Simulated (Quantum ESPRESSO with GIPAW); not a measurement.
**How far relaxation moves the shieldings of SiO2**

Aim: relax the atoms of SiO2 and see how far that moves its NMR shieldings.

Program: Quantum ESPRESSO with GIPAW 8.0dev (patched build). Level of theory: DFT, PBEsol, plane-wave PAW (pslibrary 1.0.0 recipes), relaxation. Results are calculated unless marked as measured.

## 1. The structure

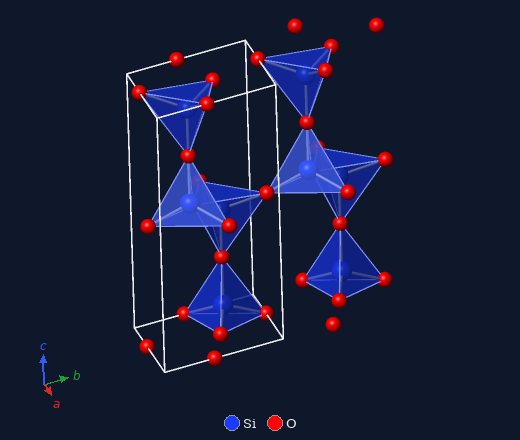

Start, viewed slightly off an axis; silicon blue, oxygen red. 1×2×1 cells are drawn. Bonds to atoms that aren't drawn are left out. Some periodic images of atoms are drawn too.

## 2. Relaxation

The atoms that the input leaves free are moved downhill until their forces fall under the threshold; the cell stays fixed.

relax.in

```
&control
  calculation = 'relax'
  prefix = 'x'
  outdir = './tmp/'
  pseudo_dir = './'
  nstep = 50
  forc_conv_thr = 6.0d-04
  etot_conv_thr = 1.0d-05
/
&system
  ibrav = 0
  nat = 12
  ntyp = 2
  ecutwfc = 50
  ecutrho = 330
  nbnd = 32
/
&electrons
  conv_thr = 1.0d-08
  mixing_beta = 0.7
  electron_maxstep = 100
/
&ions
/
ATOMIC_SPECIES
  Si 28.085 Si.pbesol-n-kjpaw_psl.1.0.0-gipaw.UPF
  O 15.999 O.pbesol-n-kjpaw_psl.1.0.0-gipaw.UPF
CELL_PARAMETERS angstrom
  5.06907389 0.00000000 0.00000000
  -2.53453694 4.38994676 0.00000000
  0.00000000 0.00000000 8.55848854
ATOMIC_POSITIONS crystal
  Si 0.33333333 0.66666667 0.43712580
  Si 0.33333333 0.66666667 0.06287420
  Si 0.66666667 0.33333333 0.56287420
  Si 0.66666667 0.33333333 0.93712580
  O 0.42125874 0.00000000 0.00000000
  O 0.33333333 0.66666667 0.25000000
  O 0.66666667 0.33333333 0.75000000
  O 0.00000000 0.57874125 0.50000000
  O 0.57874125 0.57874125 0.00000000
  O 0.57874125 0.00000000 0.50000000
  O 0.42125874 0.42125874 0.50000000
  O 0.00000000 0.42125874 0.00000000
K_POINTS automatic
  3 3 2 1 1 1
```

Launch:

```bash
$ mpirun -np 4 pw.x -nk 4 -in relax.in > relax.out
```

What it wrote:

```text
using ibrav=0 with symmetry is DISCOURAGED, use correct ibrav instead

     bravais-lattice index     =            0
     lattice parameter (alat)  =       9.5792  a.u.
     unit-cell volume          =    1285.2321 (a.u.)^3
     number of atoms/cell      =           12
     number of atomic types    =            2
     number of electrons       =        64.00
     number of Kohn-Sham states=           32
     kinetic-energy cutoff     =      50.0000  Ry
     charge density cutoff     =     330.0000  Ry
     scf convergence threshold =      1.0E-08
     mixing beta               =       0.7000
     number of iterations used =            8  plain     mixing
     energy convergence thresh.=      1.0E-05
     force convergence thresh. =      6.0E-04
     Exchange-correlation= SLA-PW-PSX-PSC
                           (   1   4  10   8   0   0   0)
     nstep                     =           50

     celldm(1)=   9.579161  celldm(2)=   0.000000  celldm(3)=   0.000000
     celldm(4)=   0.000000  celldm(5)=   0.000000  celldm(6)=   0.000000

     crystal axes: (cart. coord. in units of alat)
               a(1) = (   1.000000   0.000000   0.000000 )
               a(2) = (  -0.500000   0.866025   0.000000 )
               a(3) = (   0.000000   0.000000   1.688373 )

     reciprocal axes: (cart. coord. in units 2 pi/alat)
               b(1) = (  1.000000  0.577350 -0.000000 )
               b(2) = (  0.000000  1.154701  0.000000 )
               b(3) = (  0.000000 -0.000000  0.592286 )

     PseudoPot. # 1 for Si read from file:
     ./Si.pbesol-n-kjpaw_psl.1.0.0-gipaw.UPF

     PseudoPot. # 2 for O  read from file:
     ./O.pbesol-n-kjpaw_psl.1.0.0-gipaw.UPF

     atomic species   valence    mass     pseudopotential
     Si                4.00    28.08500     Si( 1.00)
     O                 6.00    15.99900     O ( 1.00)

     12 Sym. Ops. (no inversion) found ( 6 have fractional translation)

   Cartesian axes

     site n.     atom                  positions (alat units)
         1        Si     tau(   1) = (  -0.0000000   0.5773503   0.7380315  )
         2        Si     tau(   2) = (  -0.0000000   0.5773503   0.1061551  )
         3        Si     tau(   3) = (   0.5000000   0.2886751   0.9503417  )
         4        Si     tau(   4) = (   0.5000000   0.2886751   1.5822181  )
         5        O      tau(   5) = (   0.4212587   0.0000000   0.0000000  )
         6        O      tau(   6) = (  -0.0000000   0.5773503   0.4220933  )
         7        O      tau(   7) = (   0.5000000   0.2886751   1.2662799  )
         8        O      tau(   8) = (  -0.2893706   0.5012046   0.8441866  )
         9        O      tau(   9) = (   0.2893706   0.5012046   0.0000000  )
        10        O      tau(  10) = (   0.5787412   0.0000000   0.8441866  )
        11        O      tau(  11) = (   0.2106294   0.3648208   0.8441866  )
        12        O      tau(  12) = (  -0.2106294   0.3648208   0.0000000  )

     number of k points=     4
                       cart. coord. in units 2pi/alat
        k(    1) = (   0.1666667   0.2886751   0.1480715), wk =   0.4444444
        k(    2) = (   0.1666667  -0.4811252   0.1480715), wk =   0.8888889
        k(    3) = (   0.1666667  -0.0962250   0.1480715), wk =   0.4444444
        k(    4) = (  -0.5000000  -0.8660254   0.1480715), wk =   0.2222222

     Dense  grid:   130065 G-vectors     FFT dimensions: (  60,  60,  96)

     Smooth grid:    61429 G-vectors     FFT dimensions: (  45,  45,  80)

     Check: negative core charge=   -0.000003

     Initial potential from superposition of free atoms

     starting charge      63.9978, renormalised to      64.0000
     Starting wfcs are   48 randomized atomic wfcs

     Self-consistent Calculation

     iteration #  1     ecut=    50.00 Ry     beta= 0.70
     Davidson diagonalization with overlap
     ethr =  1.00E-02,  avg # of iterations =  2.0

     total energy              =    -510.50446026 Ry
     estimated scf accuracy    <       3.79778191 Ry

     iteration #  2     ecut=    50.00 Ry     beta= 0.70
     Davidson diagonalization with overlap
     ethr =  5.93E-03,  avg # of iterations =  6.8

     total energy              =    -512.87441090 Ry
     estimated scf accuracy    <       1.55050862 Ry

     iteration #  3     ecut=    50.00 Ry     beta= 0.70
     Davidson diagonalization with overlap
     ethr =  2.42E-03,  avg # of iterations =  2.5

     total energy              =    -512.81168338 Ry
     estimated scf accuracy    <       0.41103526 Ry

     iteration #  4     ecut=    50.00 Ry     beta= 0.70
     Davidson diagonalization with overlap
     ethr =  6.42E-04,  avg # of iterations =  7.0

     total energy              =    -513.11706771 Ry
     estimated scf accuracy    <       0.14127275 Ry

     iteration #  5     ecut=    50.00 Ry     beta= 0.70
     Davidson diagonalization with overlap
     ethr =  2.21E-04,  avg # of iterations =  5.8

     total energy              =    -513.17838344 Ry
     estimated scf accuracy    <       0.01841528 Ry

     iteration #  6     ecut=    50.00 Ry     beta= 0.70
     Davidson diagonalization with overlap
     ethr =  2.88E-05,  avg # of iterations =  7.8

     total energy              =    -513.18247933 Ry
     estimated scf accuracy    <       0.03403782 Ry

     iteration #  7     ecut=    50.00 Ry     beta= 0.70
     Davidson diagonalization with overlap
     ethr =  2.88E-05,  avg # of iterations =  2.0

     total energy              =    -513.17678979 Ry
     estimated scf accuracy    <       0.01208497 Ry

     iteration #  8     ecut=    50.00 Ry     beta= 0.70
     Davidson diagonalization with overlap
     ethr =  1.89E-05,  avg # of iterations =  5.5

     total energy              =    -513.18449229 Ry
     estimated scf accuracy    <       0.00159965 Ry

     iteration #  9     ecut=    50.00 Ry     beta= 0.70
     Davidson diagonalization with overlap
     ethr =  2.50E-06,  avg # of iterations =  5.8

     total energy              =    -513.18582850 Ry
     estimated scf accuracy    <       0.00273874 Ry

     iteration # 10     ecut=    50.00 Ry     beta= 0.70
     Davidson diagonalization with overlap
     ethr =  2.50E-06,  avg # of iterations =  1.5

     total energy              =    -513.18523959 Ry
     estimated scf accuracy    <       0.00326615 Ry

     [... 121 further iterations ...]
[...]
total energy              =    -513.18602400 Ry
[...]
iteration # 14     ecut=    50.00 Ry     beta= 0.70
     Davidson diagonalization with overlap
     ethr =  3.92E-13,  avg # of iterations =  1.0

     total energy              =    -513.18602399 Ry
     estimated scf accuracy    <          3.3E-09 Ry

     iteration # 15     ecut=    50.00 Ry     beta= 0.70
     Davidson diagonalization with overlap
     ethr =  3.92E-13,  avg # of iterations = 13.5

     total energy              =    -513.18602400 Ry
     estimated scf accuracy    <          6.8E-10 Ry

     iteration # 16     ecut=    50.00 Ry     beta= 0.70
     Davidson diagonalization with overlap
     ethr =  3.92E-13,  avg # of iterations =  4.0

     total energy              =    -513.18602400 Ry
     estimated scf accuracy    <          1.1E-10 Ry

     iteration # 17     ecut=    50.00 Ry     beta= 0.70
     Davidson diagonalization with overlap
     ethr =  1.71E-13,  avg # of iterations =  2.0

     total energy              =    -513.18602400 Ry
     estimated scf accuracy    <          1.2E-10 Ry

     iteration # 18     ecut=    50.00 Ry     beta= 0.70
     Davidson diagonalization with overlap
     ethr =  1.71E-13,  avg # of iterations =  1.8

     End of self-consistent calculation
     [one-electron energies left out]

!    total energy              =    -513.18602400 Ry
     total all-electron energy =     -3517.613000 Ry
     estimated scf accuracy    <          1.0E-10 Ry

     The total energy is the sum of the following terms:
     one-electron contribution =    -208.73539248 Ry
     hartree contribution      =     135.61610484 Ry
     xc contribution           =     -84.82284154 Ry
     ewald contribution        =    -143.67863221 Ry
     one-center paw contrib.   =    -211.56526260 Ry

     convergence has been achieved in  18 iterations

     Forces acting on atoms (cartesian axes, Ry/au):

     atom    1 type  1   force =     0.00000000    0.00000000   -0.00000328
     atom    2 type  1   force =     0.00000000    0.00000000    0.00000328
     atom    3 type  1   force =    -0.00000000   -0.00000000    0.00000328
     atom    4 type  1   force =     0.00000000    0.00000000   -0.00000328
     atom    5 type  2   force =     0.00000108   -0.00000000   -0.00000000
     atom    6 type  2   force =     0.00000000   -0.00000000    0.00000000
     atom    7 type  2   force =     0.00000000    0.00000000    0.00000000
     atom    8 type  2   force =     0.00000054   -0.00000093    0.00000000
     atom    9 type  2   force =    -0.00000054   -0.00000093    0.00000000
     atom   10 type  2   force =    -0.00000108    0.00000000    0.00000000
     atom   11 type  2   force =     0.00000054    0.00000093    0.00000000
     atom   12 type  2   force =    -0.00000054    0.00000093    0.00000000

     Total force =     0.000007     Total SCF correction =     0.000008
     SCF correction compared to forces is large: reduce conv_thr to get better values
     Energy error            =      8.5E-08 Ry
     Gradient error          =      3.3E-06 Ry/Bohr

     bfgs converged in   8 scf cycles and   7 bfgs steps
     (criteria: energy <  1.0E-05 Ry, force <  6.0E-04 Ry/Bohr)

     End of BFGS Geometry Optimization

     Final energy             =    -513.1860239954 Ry

     File ./tmp/x.bfgs deleted, as requested
Begin final coordinates

ATOMIC_POSITIONS (crystal)
Si               0.3333333300        0.6666666700        0.4376129456
Si               0.3333333300        0.6666666700        0.0623870544
Si               0.6666666700        0.3333333300        0.5623870544
Si               0.6666666700        0.3333333300        0.9376129456
O                0.4141452584        0.0000000000       -0.0000000000
O                0.3333333300        0.6666666700        0.2500000000
O                0.6666666700        0.3333333300        0.7500000000
O               -0.0000000000        0.5858547316        0.5000000000
O                0.5858547316        0.5858547316       -0.0000000000
O                0.5858547316       -0.0000000000        0.5000000000
O                0.4141452584        0.4141452584        0.5000000000
O                0.0000000000        0.4141452584        0.0000000000
End final coordinates

     XML data file, charge density, pseudopotentials, collected wavefunctions

   JOB DONE.
```

Wall time 4.2 min (4 MPI ranks of Arm Neoverse V1, shared host); peak memory 1 GiB; 17 min of CPU time.

Relaxation path:

| step | energy less that of the first step (eV) | largest force (eV/Å) |
| --- | --- | --- |
| 1 | 0.0000 | 0.1478 |
| 2 | -0.0026 | 0.1370 |
| 3 | -0.0053 | 0.1252 |
| 4 | -0.0088 | 0.1049 |
| 5 | -0.0129 | 0.0744 |
| 6 | -0.0163 | 0.0260 |
| 7 | -0.0168 | 0.0013 |
| 8 | -0.0168 | 0.0001 |

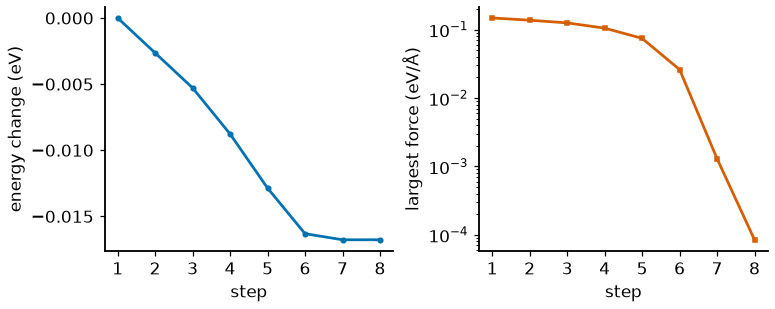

Energy and largest force along the relaxation.

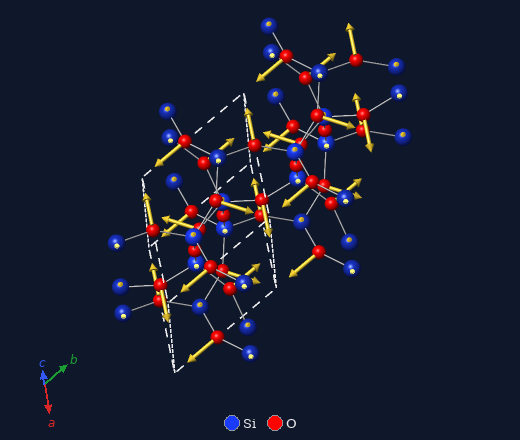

Displacements in the relaxation, exaggerated; the longest in the cell stands for 0.04 Å. 1×2×1 cells are drawn. Some periodic images of atoms are drawn too.

The atoms that moved most (Å):

```csv
atom,dx,dy,dz,length
O11,-0.018,-0.031,0.000,0.036
O5,-0.036,0.000,0.000,0.036
O12,0.018,-0.031,0.000,0.036
O9,0.018,0.031,0.000,0.036
O10,0.036,0.000,0.000,0.036
O8,-0.018,0.031,0.000,0.036
```

Final coordinates:

```
Si O
1.0
     5.06907    0.00000    0.00000
    -2.53454    4.38995    0.00000
     0.00000    0.00000    8.55849
Si O
4 8
Cartesian
  0.0000 2.9266 3.7453
  0.0000 2.9266 0.5339
  2.5345 1.4633 4.8132
  2.5345 1.4633 8.0245
  2.0993 0.0000 0.0000
  0.0000 2.9266 2.1396
  2.5345 1.4633 6.4189
  -1.4849 2.5719 4.2792
  1.4849 2.5719 0.0000
  2.9697 0.0000 4.2792
  1.0497 1.8181 4.2792
  -1.0497 1.8181 0.0000
```

The relaxation ends 1.4 meV an atom lower, with a largest force of 8.4e-5 eV/Å.

## 3. Shieldings on the relaxed structure

The current that a uniform magnetic field induces gives the shielding at each nucleus.

pw.x and gipaw.x (a patched development version of Quantum ESPRESSO), PBEsol, 55 Ry, mesh 4×4×2.

nmr.in

```
&inputgipaw
  job = 'nmr'
  prefix = 'x'
  tmp_dir = './tmp/'
  restart_mode = 'from_scratch'
  verbosity = 'low'
  q_gipaw = 0.01
  spline_ps = .true.
  conv_threshold = 1.0d-11
  use_nmr_macroscopic_shape = .false.
  pawproj(1) = .true.
  pawproj(2) = .true.
/
```

Launch:

```bash
$ mpirun -np 4 gipaw.x -in nmr.in > nmr.out
```

What it wrote:

```text
[banner, memory and clock lines left out]
[a note of our patched build left out]

     Parallelizing q-star over 1 images

     IMPORTANT: XC functional enforced from input :
     Exchange-correlation= PBESOL
                           (   1   4  10   8   0   0   0)
     Any further DFT definition will be discarded
     Please, verify this is what you really want

     Check: negative core charge=   -0.000003
[...]
WARNING: some symmetry operations do not permute x, y and z, so the susceptibility and the shape term are
     wrong: all shieldings move alike (in wurtzite BN nosym gave 13 and 6 ppm more at 3 and 6 points an axis).
     Run pw.x with nosym, and raise the mesh until the susceptibility stays

     alpha_pv=     38.4814 eV

     spline_ps is .false., expect some extrapolation errors

     q-space interpolation up to    66.00 Rydberg

     GIPAW job: nmr
     NMR macroscopic correction: no
[...]
Computing the magnetic susceptibility     isolve=0    ethr=  0.1000E-10
     Starting from scratch
[...]
Atom  3  Si  pos: (  0.500000  0.288675  0.949519)  Total sigma:         439.35
[...]
Atom  4  Si  pos: (  0.500000  0.288675  1.583041)  Total sigma:         439.35
[...]
Atom  5  O   pos: (  0.414145  0.000000  0.000000)  Total sigma:         213.81
[...]
O       5    anisotropy:     91.81    eta:    0.0224
[...]
Atom  6  O   pos: ( -0.000000  0.577350  0.422093)  Total sigma:         215.88
[...]
O       6    anisotropy:     96.67    eta:    0.0000
[...]
Atom  7  O   pos: (  0.500000  0.288675  1.266280)  Total sigma:         215.88
[...]
Atom  8  O   pos: ( -0.292927  0.507365  0.844187)  Total sigma:         213.81
[...]
Atom  9  O   pos: (  0.292927  0.507365  0.000000)  Total sigma:         213.81
[...]
Atom 10  O   pos: (  0.585855  0.000000  0.844187)  Total sigma:         213.81
[...]
Atom 11  O   pos: (  0.207073  0.358660  0.844187)  Total sigma:         213.81
[...]
Atom 12  O   pos: ( -0.207073  0.358660  0.000000)  Total sigma:         213.81
[...]
```

Elapsed: 5.8 min, on 4 MPI ranks; peak memory 0.58 GiB; 23 min of CPU time.

Before and after:

```csv
site,atom no.,mean bond before (Å),after (Å),σ_iso before (ppm),after (ppm)
Si,1,1.607,1.614,441.1,439.4
O(1),5,1.609,1.617,215.7,213.8
O(2),6,1.602,1.606,217.8,215.9
```

## 4. Summary of results

```json
{"σ_iso of Si": "439.4 ppm", "σ_iso of O(1)": "213.8 ppm", "σ_iso of O(2)": "215.9 ppm"}
```

**Reading.** The largest change of shielding is -1.9 ppm, on O(2). The largest move of an atom is 0.036 Å in the cell's frame. This build of gipaw.x prints that it is not audited and that its numbers are no references by themselves. The session's other runs are not shown; 0 of its 13 runs failed.

[Banner, clock, file and message-heading lines were taken out of the pw.x and gipaw.x logs.]

[Logs are printed without paths, hosts, clocks, repeated set-up lines and the standing remarks that a program may print on its own settings, such as how far it seeks lower states.]

[Hosts, paths, dates, database ids (printed as entryN), source tags and the programs' standing remarks are cut or masked in the printed files.]
